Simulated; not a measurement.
W4S9: single-point calculation

System: W4S9 (slab, 13 atoms in the cell).
Method: DFT PBE+D3(BJ), scalar-relativistic, plane waves, PAW, no spin polarisation.

The structure derives from a Materials Project entry. It belongs to a series of runs on one base structure; here: S at a hollow S-S-S site, density for the difference. Figures and captions count atoms from 1; the log counts them from 0 in places.

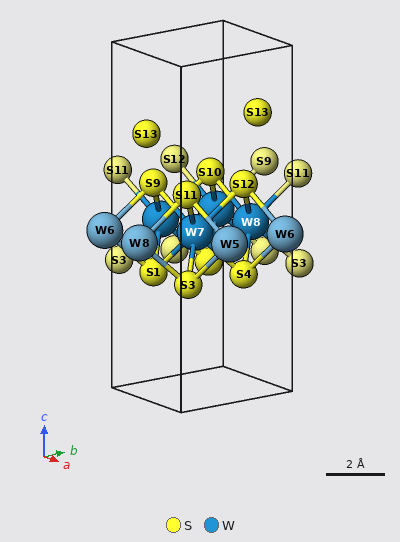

The structure as given in the input (ball-and-stick view of the cell of the calculation, with the vacuum cut short, seen slightly off an axis; neighbours outside the cell are drawn fainter; atoms are numbered from 1 in the order of the input).

Input file:
```yaml
crystal:
  lattice:
    - [6.3187020704, -5.7e-09, 0.0]
    - [-3.1593510302, 5.4721565147, 0.0]
    - [0.0, 0.0, 24.212148807]
  atoms:
    - { symbol: S, position: [0.3323734358, 0.1676265642, 0.4100650215] }
    - { symbol: S, position: [0.3323734358, 0.6647468716, 0.4100650215] }
    - { symbol: S, position: [0.8352531284, 0.1676265642, 0.4100650215] }
    - { symbol: S, position: [0.8333333333, 0.6666666667, 0.4096352082] }
    - { symbol: W, position: [0.1666666667, 0.3333333333, 0.4759429355] }
    - { symbol: W, position: [0.1659902514, 0.8329951257, 0.4749190203] }
    - { symbol: W, position: [0.6670048743, 0.3340097486, 0.4749190203] }
    - { symbol: W, position: [0.6670048743, 0.8329951257, 0.4749190203] }
    - { symbol: S, position: [0.3378823759, 0.1621176241, 0.5402668122] }
    - { symbol: S, position: [0.3378823759, 0.6757647519, 0.5402668122] }
    - { symbol: S, position: [0.8242352481, 0.1621176241, 0.5402668122] }
    - { symbol: S, position: [0.8333333333, 0.6666666667, 0.5407895847] }
    - { symbol: S, position: [0.5, 0.0, 0.6221857863] }
basis:
  ecutwfc: 420.0
  fft_grid_basis: typed
kpoints:
  mp_grid: { grid: [6, 6, 1] }
hamiltonian:
  xc: pbe
  dispersion: d3bj
  pseudopotentials: { kind: paw }
scf:
  occupations: { method: gaussian, width: 0.05 }
output:
  forces: true
  eigenvalues: true
  write_density: true
  volumetric_format: npy
  bader: true
efield:
  axis: 3
  dipole_correction: true
  ramp_width: 0.04
checkpoint:
  read: start.run
  write: ck
  compress: false
  write_wavefunctions: false
  write_every: 100000
```

Run on 4 threads of Arm Neoverse V1, 24 GiB of memory available, shared host.

Command:
```bash
dft run input.yaml --threads 4 --pin off --max-ram 8847MiB --backend cpu --events-out ev --progress --plain --runs-dir out
```

The program's output:
```
Warning: checkpoint.read: spin treatment differs: saved collinear, current unpolarized; the saved charge density seeds this run and the saved magnetisation is not carried: this deck is unpolarised; the saved density holds an absolute magnetisation of 1.1e-4 μB; saved orbitals and DFT+U occupations are not carried; the saved PAW projector densities are carried summed over spin
Engine: dft, aarch64-unknown-linux-gnu
Pseudopotentials: kind: paw
Pseudopotential: S, paw, valence charge 6, recommended cutoff 420 eV (normal), S.paw
Pseudopotential: W, paw, valence charge 14, recommended cutoff 420 eV (normal), W.paw
Functional definition: PBE
  parameter kappa = 0.804
  parameter beta = 0.06672455060314922
  exchange = pbe_x(kappa = kappa, mu = beta*pi^2/3)
  correlation = pbe_c(beta = beta)
Crystal: 13 atoms, lattice volume = 837.182 Å³
Basis set: ecut = 420 eV, 16449 PW (Γ), exchange–correlation on 90×90×324 points (8 copies of the dense FFT grid, shifted against one another)
Bands: 68, of which v1, the nominal top of the filled ones, is band 55 counted from 1 (54 counted from 0)
Symmetry: 6 space group operations
Space group: P3m1 (ITA 156), of the structure as read, at distance tolerance 9.4e-5 Å
k-points: 7 of 36 (time reversal used)
Non-local potential: S, projectors of the file, l = 0: 2, l = 1: 2, l = 2: 2
Non-local potential: W, projectors of the file, l = 0: 3, l = 1: 2, l = 2: 2, l = 3: 1
PAW form: soft (Blöchl's): semilocal exchange-correlation on the pseudo side does not see the compensation charge
PAW one-centre angular grid: S, 110 points (default); XC on 64 Gauss nodes
PAW one-centre angular grid: W, 590 points (default); XC on 64 Gauss nodes
Initial density: read from a saved state, or passed on in memory by an earlier SCF of this step, an earlier step, the calling program or the single point that the run made first
Initial wavefunctions: pseudopotential atomic-orbital guess
Functional: x = pbe(κ = 0.804, μ = 0.2195149727645171), c = pbe(β = 0.06672455060314922)
iter 1 solved again at ethr=7.20e-7 eV; its pass at ethr=3.10e-3 eV (dr2=7.92e-4 eV) is discarded
SCF iter   1: F=—  HF=-49668.691188 eV  |F-HF|=—  |Δ(HF+E_count)|=         —  Δρ=1.32e-6  dr2=1.49e-8  ethr=7.20e-7  p=-0.162 e·Å  D=-3.49e-2 V/Å  ΔV_dip=0.85 eV  dr2_dipole=7.56e-11  V_vac-E_F(+/−)=6.08/5.23 eV  ⟨swp⟩=4.4  Hψ=3953  notcnv=0
efield: sawtooth ramp at fractional position 0.9800 (handed on by an earlier solve), width 0.0400; the density the first Hamiltonian is built on has a dipole p = -0.162 e·Å; the dipole correction subtracts the counter field D = -3.49e-2 V/Å, which shifts the + side's vacuum level by +0.85 eV against the − side's; the planar-averaged density in the ramp window peaks in size at 1.5e-6 e/Å³
eigensolver tolerance schedule: the retry pair's looser diagonalisation over-reported the residual by 53027.53 of it (diagonalisation noise at an unbounded share of the residual, at the tolerance the schedule requests for it); recorded, not acted on — ethr = c·dr2/N_el stays at c = 1.0e-1
preconditioner: auto → Resta (q_TF=auto, 1.945 Å⁻¹)  ε∞=2.9  [insulator: Δε(μ)=0.176 eV  Ē_g=8.186 eV  σ=0.050 eV  W_gap=0.99  n_scr=92 (ndim 8)  ℏωp=11.3 eV  f_vac=0.687  D(μ)=0.14/eV (n_scr^D=0)  ε∞_Penn≈2.9  vacuum switching on, ρ_ref=4.9e-3 e/Å³]
SCF iter   2: F=—  HF=-49668.691124 eV  |F-HF|=—  |Δ(HF+E_count)|=   6.35e-5  Δρ=1.12e-6  dr2=4.11e-8  ethr=1.36e-11  p=-0.162 e·Å  D=-3.49e-2 V/Å  ΔV_dip=0.85 eV  dr2_dipole=2.28e-9  V_vac-E_F(+/−)=6.08/5.23 eV  ⟨swp⟩=16.0  Hψ=3124  notcnv=0
SCF iter   3: F=-49668.691124 eV  HF=-49668.691124 eV  |F-HF|=5.24e-9  |Δ(HF+E_count)|=   3.75e-9  Δρ=5.88e-7  dr2=5.16e-9  ethr=1.36e-11  p=-0.162 e·Å  D=-3.49e-2 V/Å  ΔV_dip=0.85 eV  dr2_dipole=9.64e-10  V_vac-E_F(+/−)=6.08/5.23 eV  ⟨swp⟩=3.0  Hψ=1494  notcnv=0
SCF 1 converged in 3 iterations: F = -49668.691124 eV  dr2 = 5.16e-9
  greatest PAW one-centre occupation: 1.000 electrons in one spin orbital (limit 2), on the W atom at site 7 (counted from 0), in its partial waves of l = 0
SCF converged after 3 iterations
Free energy (F): -49668.691124 eV
Harris-Foulkes:  -49668.691124 eV  (|F-HF|=5.24e-9)
Internal energy: -49668.690943 eV  (E = F + TS)
E sigma→0 (E₀):  -49668.691034 eV
Entropy (-TS):   -0.000181 eV (-0.014 meV/atom)
Fermi energy:    -1.023054 eV
Dipole field:    D = -0.034959 V/Å  (p = -0.161740 e·Å, saw-weighted, corrected)
Work function:   Φ+ = 6.0772 eV   Φ− = 5.2307 eV
Levels:          The Fermi level and band energies are counted from a zero that moves with the ramp; work functions are not
--- Per-component energies (eV) ---
  E_band       = -2087.951416
  E_kinetic    = 2769.075107
  E_local      = -86945.909132  (includes V_loc(G=0)·N_el)
  E_nonlocal   = 258.840319
  E_hartree    = 42060.503925
  E_xc         = -1943.047445
  E_vxc        = -1743.921630  (∫ρ·V_xc dr)
  E_paw        = -39652.748235  (= ΣΔE_a)
  E_vpaw       = -545.488804  (= ΣTr[D̂ρ^β])
  E_aug_tail   = -0.000245  (compensation charges beyond the density's cutoff)
  E_efield     = 0.002827  (sawtooth field / dipole correction)
  E_vefield    = -1.559032  (∫n·V_field dr)
  E_ewald      = 33788.645069
  E_disp       = -4.053133  (pairwise vdW)
  E_smearing   = -0.000181  (= −TS)
  E_closure    = 0.000000  (closes the sum)
  Σ components = -49668.691124   (vs F -49668.691124, Δ=0.00e0)
--- Forces (eV/Å), atoms counted from 1 ---
  atom   1  S      0.00084506    -0.00048789    -0.00393235
  atom   2  S      0.00000000     0.00097579    -0.00393235
  atom   3  S     -0.00084506    -0.00048789    -0.00393235
  atom   4  S      0.00000000    -0.00000000    -0.00938185
  atom   5  W     -0.00000000     0.00000000     0.01203577
  atom   6  W      0.00627292     0.00362167     0.00701856
  atom   7  W     -0.00000000    -0.00724334     0.00701856
  atom   8  W     -0.00627292     0.00362167     0.00701856
  atom   9  S      0.00101689    -0.00058710    -0.00140134
  atom  10  S      0.00000000     0.00117420    -0.00140134
  atom  11  S     -0.00101689    -0.00058710    -0.00140134
  atom  12  S      0.00000000    -0.00000000    -0.00741306
  atom  13  S     -0.00000000     0.00000000    -0.00029889
  max |Σ_I F_I| component: 3.42e-6 eV/Å
--- Band table (eV; the first three rows and the last of 7) ---
  k-point 0: bands = ["-75.4291", "-75.4146", "-75.4146", "-75.2812", "-39.9344", "-39.8607", "-39.8607", "-39.7135", "-39.6570", "-39.6570", "-39.6260", "-39.6163", "-39.6163", "-39.6119", "-39.4636", "-39.4636", "-16.4530", "-14.9276", "-14.2783", "-14.2783", "-14.1566", "-13.9922", "-13.9545", "-13.9545", "-12.0660", "-8.1241", "-8.0487", "-8.0487", "-7.8496", "-6.8663", "-6.8663", "-6.8097", "-6.1476", "-6.1476", "-5.9000", "-4.9526", "-4.9260", "-4.9260", "-4.3132", "-4.3132", "-4.0656", "-3.9923", "-3.9923", "-3.6982", "-3.0910", "-3.0910", "-2.8355", "-2.8355", "-2.7778", "-2.5567", "-2.5519", "-2.5519", "-1.8366", "-1.1112", "-1.1112", "-0.6371", "1.3813", "1.3813", "1.4387", "1.4673", "1.4673", "1.5406", "1.5406", "1.8885", "1.8885", "2.0273", "2.6486", "2.6486"]
  k-point 1: bands = ["-75.4282", "-75.4155", "-75.4146", "-75.2813", "-39.9185", "-39.8464", "-39.8445", "-39.7093", "-39.6611", "-39.6574", "-39.6369", "-39.6309", "-39.6156", "-39.6129", "-39.4822", "-39.4680", "-16.3387", "-14.8947", "-14.4391", "-14.2843", "-14.1931", "-14.0392", "-13.9685", "-13.9506", "-12.0418", "-7.9580", "-7.8935", "-7.8436", "-7.7252", "-6.8533", "-6.8417", "-6.6757", "-6.1247", "-6.1186", "-5.8665", "-5.0334", "-4.9707", "-4.8394", "-4.6205", "-4.2160", "-4.2031", "-3.9616", "-3.9498", "-3.8303", "-3.4405", "-3.4142", "-3.2661", "-2.9915", "-2.8704", "-2.7024", "-2.3258", "-2.3050", "-1.8549", "-1.1763", "-1.1399", "-0.6470", "1.2509", "1.3062", "1.3205", "1.3823", "1.3834", "1.4275", "1.6215", "1.6595", "1.8592", "1.9924", "2.5713", "2.6950"]
  k-point 2: bands = ["-75.4259", "-75.4177", "-75.4146", "-75.2814", "-39.8825", "-39.8091", "-39.7995", "-39.6982", "-39.6824", "-39.6758", "-39.6613", "-39.6544", "-39.6149", "-39.6094", "-39.5246", "-39.4770", "-16.0159", "-14.9896", "-14.6827", "-14.2964", "-14.2827", "-14.1514", "-13.9568", "-13.9423", "-11.9982", "-7.5786", "-7.5217", "-7.3912", "-7.3265", "-6.8552", "-6.8225", "-6.3086", "-6.0524", "-6.0389", "-5.7858", "-5.3448", "-5.2075", "-5.0611", "-4.7829", "-4.5897", "-4.3945", "-4.3913", "-3.8937", "-3.8552", "-3.7475", "-3.6769", "-3.6590", "-3.0933", "-3.0742", "-2.7819", "-2.2475", "-2.1728", "-2.0155", "-1.2953", "-1.2177", "-0.7944", "0.9070", "1.0627", "1.0944", "1.1844", "1.2505", "1.2884", "1.4461", "1.8752", "1.9696", "2.0934", "2.1861", "2.2049"]
  k-point 6: bands = ["-75.4218", "-75.4215", "-75.4148", "-75.2815", "-39.8217", "-39.7957", "-39.7511", "-39.7165", "-39.7010", "-39.6791", "-39.6781", "-39.6652", "-39.6411", "-39.6150", "-39.5172", "-39.5116", "-15.4564", "-15.1411", "-15.1330", "-14.4653", "-14.3071", "-14.2792", "-13.9100", "-13.7604", "-11.9721", "-7.3713", "-7.0334", "-6.9032", "-6.8581", "-6.8497", "-6.2831", "-6.1823", "-6.1499", "-6.0699", "-5.7010", "-5.5671", "-5.5049", "-5.4815", "-5.1544", "-5.0479", "-5.0098", "-4.8303", "-4.1759", "-3.8485", "-3.7739", "-3.7406", "-3.3401", "-3.0293", "-2.9568", "-2.4570", "-2.4071", "-2.3964", "-1.7914", "-1.2841", "-1.1987", "-0.9355", "0.4150", "0.4922", "0.5517", "0.8889", "1.3441", "1.3799", "1.3893", "1.5289", "1.5619", "1.6940", "2.3975", "2.6199"]
--- Bader charges: 13 sites ---
  site symbol  charge [e]  shift [e]
     0      S     -0.6776     0.0025
     1      S     -0.6776     0.0025
     2      S     -0.6776     0.0025
     3      S     -0.6866     0.0025
     4      W      1.2975     0.0046
     5      W      1.3661     0.0049
     6      W      1.3660     0.0049
     7      W      1.3661     0.0049
     8      S     -0.6018     0.0024
     9      S     -0.6018     0.0024
    10      S     -0.6019     0.0024
    11      S     -0.6618     0.0023
    12      S     -0.2089     0.0000
  estimated error of the sums over rays = 5.6e-4 e
```

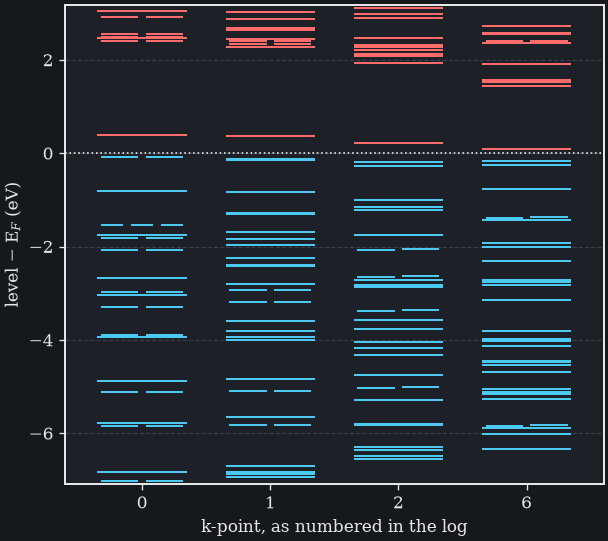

Kohn–Sham levels near the Fermi level (dotted) at the few k-points that the log prints; levels within 0.02 eV of each other stand side by side. Among these points the highest filled and lowest empty levels are 0.18 eV apart, which is the gap on the mesh.

Summary:

```csv
quantity,value
outcome,converged
electrons treated,110
free energy,−49668.6911 eV
"work function, top face",6.08 eV
"work function, bottom face",5.23 eV
Fermi energy,−1.023 eV
gap on the k-point mesh,0.18 eV
work function (upper face),6.08 eV
largest force (length of the vector),0.012 eV/Å
wall time,41 s (CPU time 2.7 min)
peak memory,1.5 GiB
```

Notes:

Spin–orbit coupling is left out, which matters for W.
